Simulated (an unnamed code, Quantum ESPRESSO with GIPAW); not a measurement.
# CH2O2: NMR parameters from first principles

The task is to compute NMR shifts of CH2O2 site by site and to simulate its spectra.

Calculated with Quantum ESPRESSO with GIPAW 8.0dev (patched build); DFT, PBEsol, plane-wave PAW (pslibrary 1.0.0 recipes), scalar-relativistic, GIPAW; a patched development version of the program.

## Step 1: Starting point

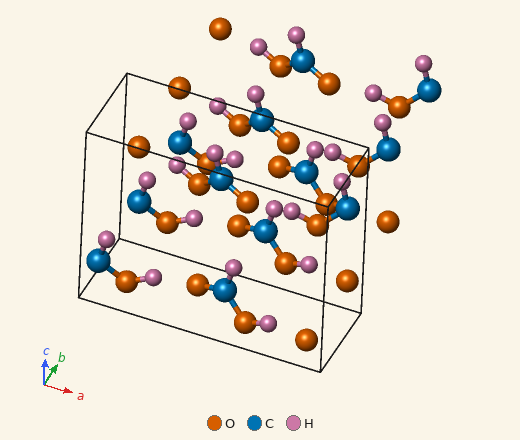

The cell as given, from a free direction (oxygen orange, carbon blue, hydrogen pink). 1×3×1 cells are drawn. Bonds to atoms that aren't drawn are left out.

The cell is a computed entry of the Materials Project; it need not be the form that is stable at ambient conditions.

This structure had its atoms relaxed beforehand (DFT, PBEsol, plane-wave PAW (pslibrary 1.0.0 recipes), Quantum ESPRESSO with GIPAW), starting from the database entry, since shieldings follow bond lengths closely.

## Step 2: Ground state

GIPAW is a response on top of the ground state, so the wavefunctions come first. Their errors pass straight into the induced current, hence the tight threshold. No empty states are asked for: the response is solved without them. The mesh has a spacing of 0.36 Å⁻¹ at most. The PAW files were made with ld1.x from the pslibrary 1.0.0 recipes, with GIPAW reconstruction switched on.

Input file scf.in:

```
&control
  calculation = 'scf'
  prefix = 'x'
  outdir = './tmp/'
  pseudo_dir = './'
/
&system
  ibrav = 0
  nat = 20
  ntyp = 3
  ecutwfc = 55
  ecutrho = 330
  nbnd = 36
/
&electrons
  conv_thr = 1.0d-10
  mixing_beta = 0.7
  electron_maxstep = 100
/
ATOMIC_SPECIES
  O 15.999 O.pbesol-n-kjpaw_psl.1.0.0-gipaw.UPF
  C 12.011 C.pbesol-n-kjpaw_psl.1.0.0-gipaw.UPF
  H 1.008 H.pbesol-kjpaw_psl.1.0.0-gipaw.UPF
CELL_PARAMETERS angstrom
  9.05634600 0.00000000 0.00000000
  0.00000000 3.49243900 0.00000000
  0.00000000 0.00000000 7.42051000
ATOMIC_POSITIONS crystal
  O 0.15001787 0.27967330 0.06449115
  O 0.84998213 0.72032670 0.56449115
  O 0.34998213 0.77967330 0.56449115
  O 0.65001787 0.22032670 0.06449115
  O 0.92191553 0.10084254 0.12447404
  O 0.07808447 0.89915746 0.62447404
  O 0.57808447 0.60084254 0.62447404
  O 0.42191553 0.39915746 0.12447404
  C 0.04605339 0.18327049 0.17866671
  C 0.95394661 0.81672951 0.67866671
  C 0.45394661 0.68327049 0.67866671
  C 0.54605339 0.31672951 0.17866671
  H 0.25134486 0.32438885 0.11942387
  H 0.74865514 0.67561115 0.61942387
  H 0.24865514 0.82438885 0.61942387
  H 0.75134486 0.17561115 0.11942387
  H 0.92403609 0.82509405 0.82395523
  H 0.07596391 0.17490595 0.32395523
  H 0.57596391 0.32509405 0.32395523
  H 0.42403609 0.67490595 0.82395523
K_POINTS automatic
  2 5 3 0 0 0
```

The run is started by

```bash
mpirun -np 4 pw.x -nk 4 -in scf.in > scf.out
```

Output:

```text
using ibrav=0 with symmetry is DISCOURAGED, use correct ibrav instead

     bravais-lattice index     =            0
     lattice parameter (alat)  =      17.1140  a.u.
     unit-cell volume          =    1583.8432 (a.u.)^3
     number of atoms/cell      =           20
     number of atomic types    =            3
     number of electrons       =        72.00
     number of Kohn-Sham states=           36
     kinetic-energy cutoff     =      55.0000  Ry
     charge density cutoff     =     330.0000  Ry
     scf convergence threshold =      1.0E-10
     mixing beta               =       0.7000
     number of iterations used =            8  plain     mixing
     Exchange-correlation= SLA-PW-PSX-PSC
                           (   1   4  10   8   0   0   0)
[...]
O                 6.00    15.99900     O ( 1.00)
     C                 4.00    12.01100     C ( 1.00)
     H                 1.00     1.00800     H ( 1.00)

      4 Sym. Ops. (no inversion) found ( 3 have fractional translation)
[...]
number of k points=    12
[...]
Dense  grid:   160321 G-vectors     FFT dimensions: ( 100,  40,  90)

     Smooth grid:    87293 G-vectors     FFT dimensions: (  90,  32,  72)

     Check: negative core charge=   -0.000007

     Initial potential from superposition of free atoms

     starting charge      71.9997, renormalised to      72.0000
     Starting wfcs are   56 randomized atomic wfcs

     Self-consistent Calculation

     iteration #  1     ecut=    55.00 Ry     beta= 0.70
     Davidson diagonalization with overlap
     ethr =  1.00E-02,  avg # of iterations =  2.0

     total energy              =    -409.78781938 Ry
     estimated scf accuracy    <       2.06822242 Ry

     iteration #  2     ecut=    55.00 Ry     beta= 0.70
     Davidson diagonalization with overlap
     ethr =  2.87E-03,  avg # of iterations =  7.4

     total energy              =    -410.79849140 Ry
     estimated scf accuracy    <       1.21234898 Ry

     iteration #  3     ecut=    55.00 Ry     beta= 0.70
     Davidson diagonalization with overlap
     ethr =  1.68E-03,  avg # of iterations =  2.4

     total energy              =    -410.77268194 Ry
     estimated scf accuracy    <       0.32525492 Ry

[...]
c_bands:  2 eigenvalues not converged
     c_bands:  1 eigenvalues not converged
     c_bands: 24 eigenvalues not converged on the other pools
[...]
c_bands: 1 eigenvalues not converged on the other pools
[...]
total energy              =    -411.09167102 Ry
[...]
iteration # 45     ecut=    55.00 Ry     beta= 0.70
     Davidson diagonalization with overlap
     ethr =  4.09E-12,  avg # of iterations =  5.4

     total energy              =    -411.09167102 Ry
     estimated scf accuracy    <          1.0E-10 Ry

     iteration # 46     ecut=    55.00 Ry     beta= 0.70
     Davidson diagonalization with overlap
     ethr =  1.44E-13,  avg # of iterations = 11.4

     End of self-consistent calculation
     [one-electron energies left out]

!    total energy              =    -411.09167102 Ry
     total all-electron energy =     -1513.106752 Ry
     estimated scf accuracy    <          3.0E-11 Ry

     The total energy is the sum of the following terms:
     one-electron contribution =    -242.38922051 Ry
     hartree contribution      =     147.73026140 Ry
     xc contribution           =     -82.27001158 Ry
     ewald contribution        =    -137.15218855 Ry
     one-center paw contrib.   =     -97.01051177 Ry

     convergence has been achieved in  46 iterations
[...]
JOB DONE.
```

The job ended after 2.9 min (4 MPI ranks of Arm Neoverse V2, shared host; peak memory 0.83 GiB; 12 min of CPU time).

It converged in 46 cycles to an estimated accuracy of 3e-11 Ry, on 12 irreducible k-points.

## Step 3: GIPAW: job nmr

The job finds the current that a weak uniform field induces (applied as a long wave, q_gipaw) and the field that this current makes at each nucleus. On atoms with p or d valence electrons much of the paramagnetic part arises close to the nucleus, where the PAW partial waves rebuild the true states. pawproj makes the reconstruction use the PAW data sets' own projectors.

Input file nmr.in:

```
&inputgipaw
  job = 'nmr'
  prefix = 'x'
  tmp_dir = './tmp/'
  restart_mode = 'from_scratch'
  verbosity = 'low'
  q_gipaw = 0.01
  spline_ps = .true.
  conv_threshold = 1.0d-11
  use_nmr_macroscopic_shape = .false.
  pawproj(1) = .true.
  pawproj(2) = .true.
  pawproj(3) = .true.
/
```

The run is started by

```bash
mpirun -np 4 gipaw.x -in nmr.in > nmr.out
```

Output:

```text
[banner, memory and clock lines left out]
[a note of our patched build left out]

     Parallelizing q-star over 1 images

     IMPORTANT: XC functional enforced from input :
     Exchange-correlation= PBESOL
                           (   1   4  10   8   0   0   0)
     Any further DFT definition will be discarded
     Please, verify this is what you really want

     Check: negative core charge=   -0.000007
[...]
projs nearly linearly dependent: l=0  n1,n2= 1, 2  s=  0.99970544
[...]
alpha_pv=     42.5859 eV

     spline_ps is .false., expect some extrapolation errors

     q-space interpolation up to    66.00 Rydberg

     GIPAW job: nmr
     NMR macroscopic correction: no
[...]
Computing the magnetic susceptibility     isolve=0    ethr=  0.1000E-10
     Starting from scratch
     k-point #    1 of    12      pool #  1    cpu time:       0.6
[...]
End of magnetic susceptibility calculation

     f-sum rule (1st term):
           -67.8753          0.0000          0.0000
             0.0000        -67.7854          0.0000
             0.0000          0.0000        -67.6347

     f-sum rule (2nd term):
            -1.2981          0.0000          0.0000
             0.0000         -1.3821          0.0000
             0.0000          0.0000         -1.5334

     f-sum rule (should be   -69.1645):
           -69.1734          0.0000          0.0000
             0.0000        -69.1675          0.0000
             0.0000          0.0000        -69.1681

[... susceptibilities left out ...]
     Contributions to the NMR chemical shifts: -------------------------------

     Macroscopic shape contribution in ppm:                    0.00
             0.0000          0.0000          0.0000
             0.0000          0.0000          0.0000
             0.0000          0.0000          0.0000

     Core contribution in ppm:

     Atom  1  O   pos: (  0.150018  0.107852  0.052842)  core sigma:         270.50
     Atom  2  O   pos: (  0.849982  0.277783  0.462528)  core sigma:         270.50
     Atom  3  O   pos: (  0.349982  0.300669  0.462528)  core sigma:         270.50
     Atom  4  O   pos: (  0.650018  0.084966  0.052842)  core sigma:         270.50
     Atom  5  O   pos: (  0.921916  0.038888  0.101990)  core sigma:         270.50
     Atom  6  O   pos: (  0.078084  0.346746  0.511676)  core sigma:         270.50
     Atom  7  O   pos: (  0.578084  0.231706  0.511676)  core sigma:         270.50
     Atom  8  O   pos: (  0.421916  0.153929  0.101990)  core sigma:         270.50
     Atom  9  C   pos: (  0.046053  0.070675  0.146394)  core sigma:         199.99
     Atom 10  C   pos: (  0.953947  0.314959  0.556080)  core sigma:         199.99
     Atom 11  C   pos: (  0.453947  0.263493  0.556080)  core sigma:         199.99
     Atom 12  C   pos: (  0.546053  0.122142  0.146394)  core sigma:         199.99
     Atom 13  H   pos: (  0.251345  0.125096  0.097852)  core sigma:           0.00
     Atom 14  H   pos: (  0.748655  0.260539  0.507538)  core sigma:           0.00
     Atom 15  H   pos: (  0.248655  0.317913  0.507538)  core sigma:           0.00
     Atom 16  H   pos: (  0.751345  0.067722  0.097852)  core sigma:           0.00
     Atom 17  H   pos: (  0.924036  0.318185  0.675125)  core sigma:           0.00
     Atom 18  H   pos: (  0.075964  0.067450  0.265440)  core sigma:           0.00
     Atom 19  H   pos: (  0.575964  0.125367  0.265440)  core sigma:           0.00
     Atom 20  H   pos: (  0.424036  0.260267  0.675125)  core sigma:           0.00

     Bare contribution in ppm:

     Atom  1  O   pos: (  0.150018  0.107852  0.052842)  bare sigma:           8.64
[...]
Atom  2  O   pos: (  0.849982  0.277783  0.462528)  bare sigma:           8.64
[...]
Atom  3  O   pos: (  0.349982  0.300669  0.462528)  bare sigma:           8.64
[...]
Atom  4  O   pos: (  0.650018  0.084966  0.052842)  bare sigma:           8.64
[...]
Atom  5  O   pos: (  0.921916  0.038888  0.101990)  bare sigma:         -23.00
[...]
Atom  6  O   pos: (  0.078084  0.346746  0.511676)  bare sigma:         -23.00
[...]
Atom  7  O   pos: (  0.578084  0.231706  0.511676)  bare sigma:         -23.00
[...]
Atom  8  O   pos: (  0.421916  0.153929  0.101990)  bare sigma:         -23.00
[...]
Atom  9  C   pos: (  0.046053  0.070675  0.146394)  bare sigma:         -82.15
[...]
Atom 10  C   pos: (  0.953947  0.314959  0.556080)  bare sigma:         -82.15
[...]
Atom 11  C   pos: (  0.453947  0.263493  0.556080)  bare sigma:         -82.15
[...]
Atom 12  C   pos: (  0.546053  0.122142  0.146394)  bare sigma:         -82.15
[...]
Atom 13  H   pos: (  0.251345  0.125096  0.097852)  bare sigma:          10.52
[...]
Atom 14  H   pos: (  0.748655  0.260539  0.507538)  bare sigma:          10.52
[...]
Atom 15  H   pos: (  0.248655  0.317913  0.507538)  bare sigma:          10.52
[...]
Atom 15  H   pos: (  0.248655  0.317913  0.507538)  para_oo sigma:           0.00
[...]
Atom 16  H   pos: (  0.751345  0.067722  0.097852)  para_oo sigma:           0.00
[...]
Atom 17  H   pos: (  0.924036  0.318185  0.675125)  para_oo sigma:           0.00
[...]
Atom 18  H   pos: (  0.075964  0.067450  0.265440)  para_oo sigma:           0.00
[...]
Atom 19  H   pos: (  0.575964  0.125367  0.265440)  para_oo sigma:           0.00
[...]
Atom 20  H   pos: (  0.424036  0.260267  0.675125)  para_oo sigma:           0.00
[...]
Paramagnetic US L_R Q_R contribution in ppm:

     Atom  1  O   pos: (  0.150018  0.107852  0.052842)  para_lq sigma:        -211.02
[...]
Atom  2  O   pos: (  0.849982  0.277783  0.462528)  para_lq sigma:        -211.02
[...]
Atom  3  O   pos: (  0.349982  0.300669  0.462528)  para_lq sigma:        -211.02
[...]
Atom  4  O   pos: (  0.650018  0.084966  0.052842)  para_lq sigma:        -211.02
[...]
Atom  5  O   pos: (  0.921916  0.038888  0.101990)  para_lq sigma:        -221.14
[...]
Atom  6  O   pos: (  0.078084  0.346746  0.511676)  para_lq sigma:        -221.14
[...]
Atom  7  O   pos: (  0.578084  0.231706  0.511676)  para_lq sigma:        -221.14
[...]
Atom  8  O   pos: (  0.421916  0.153929  0.101990)  para_lq sigma:        -221.14
[...]
Atom  9  C   pos: (  0.046053  0.070675  0.146394)  para_lq sigma:         -28.80
[...]
Atom 10  C   pos: (  0.953947  0.314959  0.556080)  para_lq sigma:         -28.80
[...]
Atom 11  C   pos: (  0.453947  0.263493  0.556080)  para_lq sigma:         -28.80
[...]
Atom 12  C   pos: (  0.546053  0.122142  0.146394)  para_lq sigma:         -28.80
[...]
Atom 13  H   pos: (  0.251345  0.125096  0.097852)  para_lq sigma:           0.00
[...]
Atom 14  H   pos: (  0.748655  0.260539  0.507538)  para_lq sigma:           0.00
[...]
Atom 15  H   pos: (  0.248655  0.317913  0.507538)  para_lq sigma:           0.00
[...]
Atom 16  H   pos: (  0.751345  0.067722  0.097852)  para_lq sigma:           0.00
[...]
Atom 17  H   pos: (  0.924036  0.318185  0.675125)  para_lq sigma:           0.00
[...]
Atom 18  H   pos: (  0.075964  0.067450  0.265440)  para_lq sigma:           0.00
[...]
Atom 19  H   pos: (  0.575964  0.125367  0.265440)  para_lq sigma:           0.00
[...]
Atom 20  H   pos: (  0.424036  0.260267  0.675125)  para_lq sigma:           0.00
[...]
Total NMR chemical shifts in ppm: ---------------------------------------
     (adopting the Simpson convention for anisotropy and asymmetry)-----------

     Atom  1  O   pos: (  0.150018  0.107852  0.052842)  Total sigma:          34.60
          -109.9022        -59.5130       -146.9032
           -65.8243        162.3394        -24.0231
          -112.3401        -15.4540         51.3718

     O       1    anisotropy:   -342.28    eta:    0.2491
[...]
Atom  2  O   pos: (  0.849982  0.277783  0.462528)  Total sigma:          34.60
[... its tensor is left out ...]
     Atom  3  O   pos: (  0.349982  0.300669  0.462528)  Total sigma:          34.60
[... its tensor is left out ...]
     Atom  4  O   pos: (  0.650018  0.084966  0.052842)  Total sigma:          34.60
[... its tensor is left out ...]
     Atom  5  O   pos: (  0.921916  0.038888  0.101990)  Total sigma:         -72.64
          -260.6642       -137.2129         37.6478
          -159.1034        200.9500         42.1242
            82.7532         52.0287       -158.2025

     O       5    anisotropy:    478.60    eta:    0.6331
[...]
Atom  6  O   pos: (  0.078084  0.346746  0.511676)  Total sigma:         -72.64
[... its tensor is left out ...]
     Atom  7  O   pos: (  0.578084  0.231706  0.511676)  Total sigma:         -72.64
[... its tensor is left out ...]
     Atom  8  O   pos: (  0.421916  0.153929  0.101990)  Total sigma:         -72.64
[... its tensor is left out ...]
     Atom  9  C   pos: (  0.046053  0.070675  0.146394)  Total sigma:          -4.19
            -8.1700        -23.4154         19.9147
           -23.3181         66.4465         18.1645
            14.8822         17.8129        -70.8398

     C       9    anisotropy:    117.69    eta:    0.9115
[...]
Atom 10  C   pos: (  0.953947  0.314959  0.556080)  Total sigma:          -4.19
[... its tensor is left out ...]
     Atom 11  C   pos: (  0.453947  0.263493  0.556080)  Total sigma:          -4.19
[... its tensor is left out ...]
     Atom 12  C   pos: (  0.546053  0.122142  0.146394)  Total sigma:          -4.19
[... its tensor is left out ...]
     Atom 13  H   pos: (  0.251345  0.125096  0.097852)  Total sigma:          11.39
            25.9453          3.4257          0.8676
             4.8957          3.1919         -0.7938
             4.1484          0.7561          5.0469

     H      13    anisotropy:     23.35    eta:    0.1597
[...]
Atom 14  H   pos: (  0.748655  0.260539  0.507538)  Total sigma:          11.39
[... its tensor is left out ...]
     Atom 15  H   pos: (  0.248655  0.317913  0.507538)  Total sigma:          11.39
[... its tensor is left out ...]
     Atom 16  H   pos: (  0.751345  0.067722  0.097852)  Total sigma:          11.39
[... its tensor is left out ...]
     Atom 17  H   pos: (  0.924036  0.318185  0.675125)  Total sigma:          16.45
            16.4647          0.3211         -1.7648
             1.7766         12.0927          1.3027
            -0.6306          1.1346         20.7797

     H      17    anisotropy:     -7.24    eta:    0.9643
[...]
Atom 18  H   pos: (  0.075964  0.067450  0.265440)  Total sigma:          16.45
[... its tensor is left out ...]
     Atom 19  H   pos: (  0.575964  0.125367  0.265440)  Total sigma:          16.45
[... its tensor is left out ...]
     Atom 20  H   pos: (  0.424036  0.260267  0.675125)  Total sigma:          16.45
[... its tensor is left out ...]
```

Run time: 11 min. Hardware: 4 MPI ranks; peak memory 0.55 GiB; 46 min of CPU time.

The f-sum rule is met to 0.0089 of 69.2 (0.01 %). Converged shieldings require that this miss be small, but a small miss does not prove them.

From the symmetric part of each tensor, with principal values σ11 ≤ σ22 ≤ σ33: σ_iso is their mean, the span is σ33 − σ11 and the skew 3(σ_iso − σ22)/span. (gipaw.x prints an anisotropy in another convention.)

```csv
site,atom no.,atoms in cell,σ_iso (ppm),span (ppm),skew
O(1),1,4,34.6,370.7,-0.69
O(2),5,4,-72.6,579.6,0.30
C,9,4,-4.2,153.5,0.07
H(1),13,4,11.39,24.59,0.80
H(2),17,4,16.45,9.57,-0.03
```

The macroscopic shape term is switched off. For a spherical sample the valence susceptibility of this run would add about 5 ppm to every site, a rough estimate, since the susceptibility converges slowly and lacks part of the PAW terms. Differences within the crystal don't depend on it, but shieldings of different compounds can't be compared to better than a few ppm without it.

In this run the largest span is that of O(2) (site symmetry 1), with principal values -333.2, -131.2 and 246.4 ppm. On O(1) the least shielded direction lies 5° off its short bond to H.

[end of part 1 of 2]

[Banner, clock, file and message-heading lines were taken out of the pw.x and gipaw.x logs.]

[Logs are printed without paths, hosts, clocks, repeated set-up lines and the standing remarks that a program may print on its own settings, such as how far it seeks lower states.]

[Hosts, paths, dates, database ids (printed as entryN), source tags and the programs' standing remarks are cut or masked in the printed files.]

[Where no reference line passes its bar on scatter, no shift is given, so a measured shift of this compound may stand uncompared.]
